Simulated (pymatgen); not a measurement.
# X-ray and neutron powder patterns of NaFeO₂

NaFeO₂ (space group P2₁2₁2₁, No. 19), with a = 5.638 Å, b = 5.672 Å and c = 7.279 Å (computed by DFT). The two patterns below are simulations from the same structure, for Cu Kα radiation (1.5418 Å) and neutrons of 1.622 Å (without magnetic scattering). The axis Q = 4π sin θ/λ doesn’t depend on the wavelength, so lines of the same planes stand at the same place.

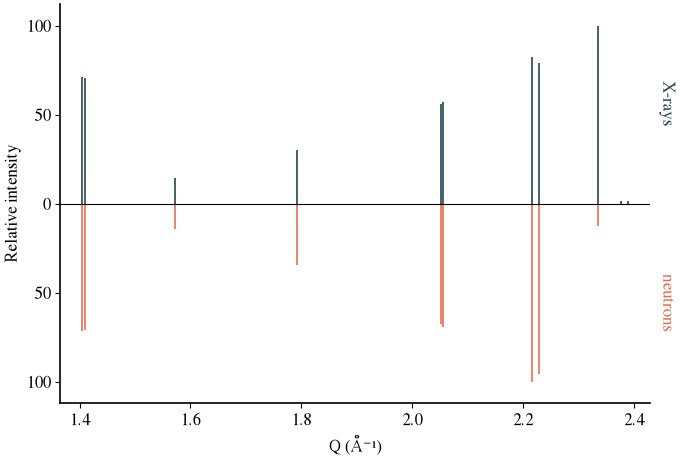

In the range that both cover, (112) (d = 2.692 Å) is the strongest line with X-rays and (020) (d = 2.836 Å) with neutrons. (112) goes from 100 % with X-rays to 13 % with neutrons. X-rays scatter from electrons, so Fe with 26 of them outweighs O with 8, and the atoms' scattering falls off towards high Q. Neutrons scatter from nuclei, without such a fall-off, and with scattering lengths that have nothing to do with the number of electrons: 9.4 fm for Fe, 3.6 fm for Na and 5.8 fm for O. The X-ray pattern was computed with the atoms at rest, the neutron pattern with B factors of 1.5 to 2.2 Å². Both patterns are scaled to their strongest line in the range shown; lines under about 1 % are missing. The run says nothing on whether this crystal structure is the stable one.

Run times and hardware (pymatgen, NaFeO2), all on 1 thread of Arm Neoverse V1, shared host:

| run | wall time |
| --- | --- |
| X-ray powder pattern | 1.5 s |
| neutron powder pattern | 1.5 s |
